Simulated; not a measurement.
# Magnetic order in a calculation of Gd₂O₃

Gd₂O₃, monoclinic, space group C2/m (No. 12). Collinear spins, PBEsol+U. Arrows show the moments; their direction in space is only a way to draw them. Other atoms are drawn small. Thin lines mark a cell that repeats in the calculation.

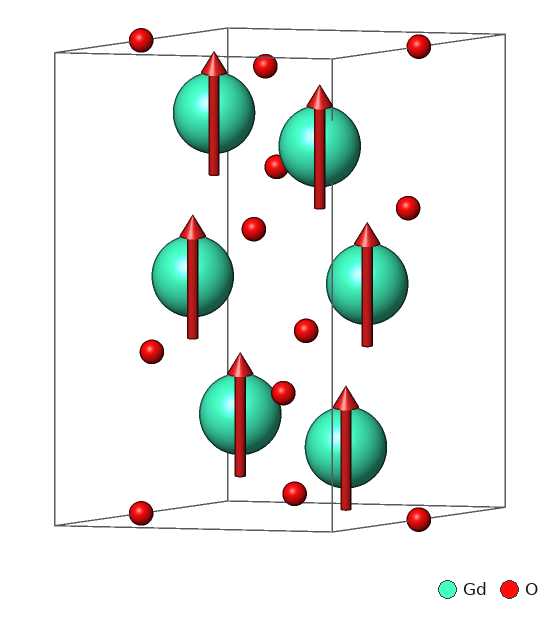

The Gd atoms carry 6.84 μB each, as the program attributes them to the atoms. All Gd moments point the same way: the order is ferromagnetic. One run doesn't tell whether another order has a lower energy.

The run (SCF, PBEsol+U, spin-polarised, Gd2O3, 15 atoms, k-mesh 8×8×4, cutoff 420 eV) took 7.8 s on 1 × NVIDIA GB200 (shared by up to 2 runs) with 32 threads of Arm Neoverse V2, shared host.
